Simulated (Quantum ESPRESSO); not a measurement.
# ZrO₂: zone-centre modes as displacements

ZrO₂ (space group Fm3̄m, No. 225); a = 5.088 Å. Drawn are two of the zone-centre modes. The arrows give direction and relative size of each atom's displacement. Modes computed with PBE+D3(BJ) in Quantum ESPRESSO by linear response, at the computed lattice constants.

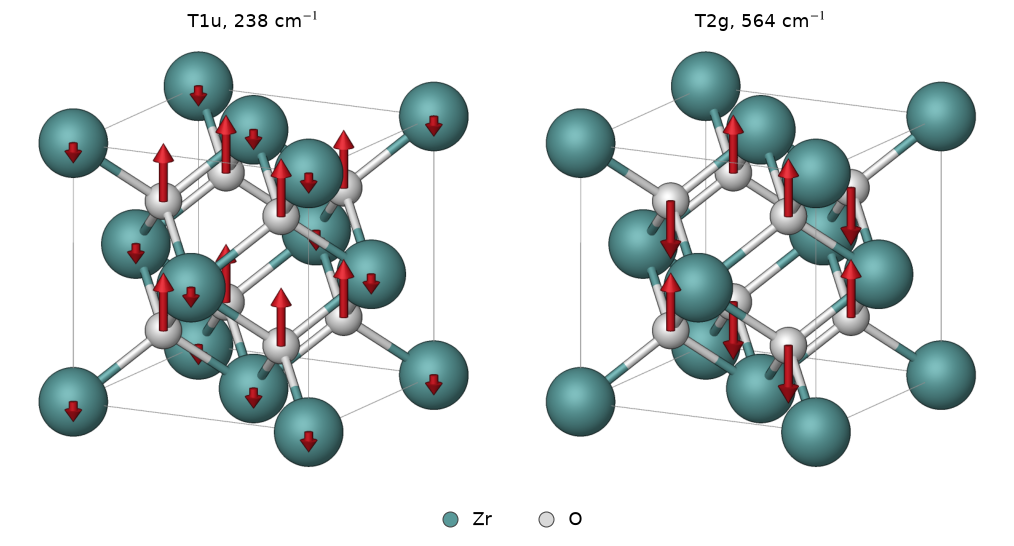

- The T1u mode at 238 cm⁻¹ is threefold, so the motion can also point elsewhere; in it O has 74 % of the kinetic energy.
- The T2g mode at 564 cm⁻¹ is threefold, so the motion can also point elsewhere; in it only O atoms move.

Away from the zone centre this structure has imaginary frequencies with PBE+D3(BJ), so it isn't stable at this level.

Pure ZrO₂ takes this form only at high temperature.

Measured cost of this study's runs, whether or not they are used above (PBE+D3(BJ), ZrO2, 3 atoms, k-mesh 8×8×8, cutoff 45 Ry), all on 8 MPI ranks of Arm Neoverse V2, shared host:

| program | run | wall time |
| --- | --- | --- |
| Quantum ESPRESSO's pw.x | SCF | 2.9 s |
| Quantum ESPRESSO's ph.x | phonons by linear response | 46 s |

Each time is that of one step. Some steps read the files of earlier runs, which need not all be listed here.

[This study's Quantum ESPRESSO runs used version 7.5.]
